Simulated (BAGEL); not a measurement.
# SF2 (SMILES FSF): HF/def2-TZVP (density fitting with cc-pvqz-jkfit)

Aim: the electronic atomisation energy of SF2 at HF/def2-TZVP (density fitting with cc-pvqz-jkfit), from 3 runs. 

The results are computed with BAGEL 1.2.2.

2 further runs of the same task are left out: 2 set aside as unsound or not needed.

**The experiment to reproduce.**

NIST CCCBDB quotes, for the gas: dipole moment 1.05 D.

The results are compared with them further down.

## (1) The molecule

The species is SF2 (3 atoms), meant as a singlet with charge 0. SMILES: `FSF`. Geometry: relaxed at PBE0-D4/def2-TZVP.

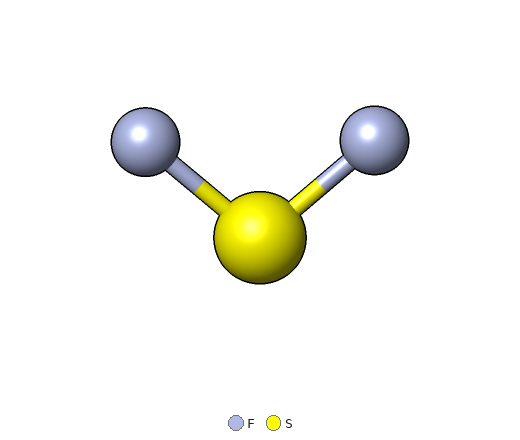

Viewed from a chosen angle; fluorine light blue, sulfur yellow.

## (2) The energy at HF/def2-TZVP (density fitting with cc-pvqz-jkfit)

input.json

```json
{ "bagel" : [

{
  "title" : "molecule",
  "basis" : "def2-tzvp.json",
  "df_basis" : "cc-pvqz-jkfit",
  "angstrom" : true,
  "geometry" : [
    { "atom" : "F", "xyz" : [       0.440140,       1.116450,       0.365400 ] },
    { "atom" : "S", "xyz" : [      -0.601990,       0.126530,      -0.315250 ] },
    { "atom" : "F", "xyz" : [       0.161840,      -1.242970,      -0.050150 ] }
  ]
},

{
  "title" : "hf"
},

{
  "title" : "print",
  "file" : "orbitals.molden",
  "orbitals" : true
}

]}
```

The basis set def2-TZVP is read from a file made from the Basis Set Exchange's data (not shown).

The run is started by

```console
$ BAGEL_NUM_THREADS=1 BAGEL input.json > input.out
```

The log of the run:

```text
* using 1 threads per process

  ===============================================================
  ===============================================================

  *** Geometry ***

  { "atom" : "F", "xyz" : [      0.831744,      2.109785,      0.690506 ] },
  { "atom" : "S", "xyz" : [     -1.137596,      0.239107,     -0.595736 ] },
  { "atom" : "F", "xyz" : [      0.305833,     -2.348873,     -0.094770 ] },

  Number of auxiliary basis functions:      360

  Since a DF basis is specified, we compute 2- and 3-index integrals:
    o Being stored without compression. Storage requirement is 0.028 GB

  Number of basis functions:       99
  Number of electrons      :       34

    * METHOD: MOLECULE                             0.14

  *** RHF ***

  === Nuclear Repulsion ===
   113.6011410477

      * DIIS with orbital gradients will be used.

  === RHF iteration (def2-tzvp.json) ===
      0       -596.24042557          0.02388023           0.04
      1       -596.34212564          0.01816552           0.04
      2       -596.44835665          0.00107890           0.04
      3       -596.44940840          0.00027242           0.04
      4       -596.44947582          0.00008864           0.04
      5       -596.44948599          0.00002183           0.04
      6       -596.44948658          0.00000466           0.04
      7       -596.44948660          0.00000121           0.04
      8       -596.44948660          0.00000048           0.04
      9       -596.44948660          0.00000016           0.04
     10       -596.44948660          0.00000004           0.04
     11       -596.44948660          0.00000001           0.04
     12       -596.44948660          0.00000000           0.04
    * SCF iteration converged.

    * Permanent dipole moment:
           (    0.488320,    -0.102627,     0.255726) a.u.

    * METHOD: HF                                   0.60

    * METHOD: PRINT                                0.02

  ===============================================================
```

It took 0.9 s on 1 thread of Arm Neoverse V1, shared host.

## (3) The F atom, same level

calc.json

```json
{ "bagel" : [

{
  "title" : "molecule",
  "basis" : "def2-tzvp.json",
  "df_basis" : "cc-pvqz-jkfit",
  "angstrom" : true,
  "geometry" : [
    { "atom" : "F", "xyz" : [       0.000000,       0.000000,       0.000000 ] }
  ]
},

{
  "title" : "uhf",
  "nopen" : 1
},

{
  "title" : "print",
  "file" : "orbitals.molden",
  "orbitals" : true
}

]}
```

The basis set def2-TZVP is read from a file made from the Basis Set Exchange's data (not shown).

The run is started by

```console
$ BAGEL_NUM_THREADS=1 BAGEL calc.json > calc.out
```

The log of the run:

```text
* using 1 threads per process

  ===============================================================
  ===============================================================

  *** Geometry ***

  { "atom" : "F", "xyz" : [      0.000000,      0.000000,      0.000000 ] },

  Number of auxiliary basis functions:      106

  Since a DF basis is specified, we compute 2- and 3-index integrals:
    o Being stored without compression. Storage requirement is 0.001 GB

  Number of basis functions:       31
  Number of electrons      :        9

    * METHOD: MOLECULE                             0.01

  *** Open-shell HF ***

  === Nuclear Repulsion ===
     0.0000000000

      * DIIS with orbital gradients will be used.

  === UHF iteration (def2-tzvp.json) ===
      0        -99.39194085          0.03300466           0.00
      1        -99.40920501          0.01146762           0.00
      2        -99.41137350          0.00496975           0.00
      3        -99.41174784          0.00058809           0.00
      4        -99.41179231          0.00011688           0.00
      5        -99.41179625          0.00000914           0.00
      6        -99.41179647          0.00000188           0.00
      7        -99.41179650          0.00000079           0.00
      8        -99.41179650          0.00000015           0.00
      9        -99.41179650          0.00000000           0.00
    * SCF iteration converged.

    * S^2 (UHF) is 0.7537

    * Permanent dipole moment:
           (   -0.000000,     0.000000,     0.000000) a.u.

    * METHOD: UHF                                  0.03

    * METHOD: PRINT                                0.00

  ===============================================================
```

Wall time 0.16 s (1 thread of Arm Neoverse V1, shared host).

## (4) The S atom

hf.json

```json
{ "bagel": [

{
  "title": "molecule",
  "basis": "def2-tzvp.json",
  "df_basis": "cc-pvqz-jkfit",
  "angstrom": true,
  "geometry": [
    { "atom": "S", "xyz": [       0.000000,       0.000000,       0.000000 ] }
  ]
},

{
  "title": "uhf",
  "nopen": 2
},

{
  "title": "print",
  "file": "orbitals.molden",
  "orbitals": true
}

]}
```

The basis set def2-TZVP is read from a file made from the Basis Set Exchange's data (not shown).

The run is started by

```console
$ BAGEL_NUM_THREADS=1 BAGEL hf.json > hf.out
```

The log of the run:

```text
* using 1 threads per process

  ===============================================================
  ===============================================================

  *** Geometry ***

  { "atom" : "S", "xyz" : [      0.000000,      0.000000,      0.000000 ] },

  Number of auxiliary basis functions:      148

  Since a DF basis is specified, we compute 2- and 3-index integrals:
    o Being stored without compression. Storage requirement is 0.002 GB

  Number of basis functions:       37
  Number of electrons      :       16

    * METHOD: MOLECULE                             0.02

  *** Open-shell HF ***

  === Nuclear Repulsion ===
     0.0000000000

      * DIIS with orbital gradients will be used.

  === UHF iteration (def2-tzvp.json) ===
      0       -397.48956104          0.00993263           0.00
      1       -397.50036470          0.00190278           0.00
      2       -397.50168800          0.00070628           0.00
      3       -397.50194201          0.00015185           0.00
      4       -397.50195068          0.00002449           0.00
      5       -397.50195078          0.00000313           0.00
      6       -397.50195078          0.00000045           0.00
      7       -397.50195078          0.00000009           0.00
      8       -397.50195078          0.00000002           0.00
      9       -397.50195078          0.00000000           0.00
    * SCF iteration converged.

    * S^2 (UHF) is 2.0120

    * Permanent dipole moment:
           (    0.000000,    -0.000000,    -0.000000) a.u.

    * METHOD: UHF                                  0.06

    * METHOD: PRINT                                0.00

  ===============================================================
```

It took 0.2 s on 1 thread of Arm Neoverse V1, shared host.

## (5) Outcome

Level: HF/def2-TZVP (density fitting with cc-pvqz-jkfit).

| quantity | value |
| --- | --- |
| molecule: total energy | -596.44949 Eh |
| molecule: dipole moment | 1.43 D |
| molecule: HOMO energy | -10.78 eV |
| molecule: LUMO energy | 2.48 eV |
| molecule: HOMO–LUMO gap | 13.26 eV |
| F atom: total energy | -99.41180 Eh |
| F atom: dipole moment | 0.00 D |
| F atom: ⟨S²⟩ | 0.754 |
| S atom: total energy | -397.50195 Eh |
| S atom: dipole moment | 0.00 D |
| S atom: ⟨S²⟩ | 2.012 |
| electronic atomisation energy | 3.373 eV |

Taking the molecule apart into free atoms costs 3.37 eV (325 kJ/mol), before zero-point energy and without spin-orbit coupling. Hartree–Fock lacks the correlation of the bonding pairs, which as a rule makes this value much too low; in minimal bases other errors can mask that. At HF/def2-TZVP: Experiment gives 1.05 D for the dipole moment (NIST CCCBDB), so the computed value is 0.38 D (36 %) too high.
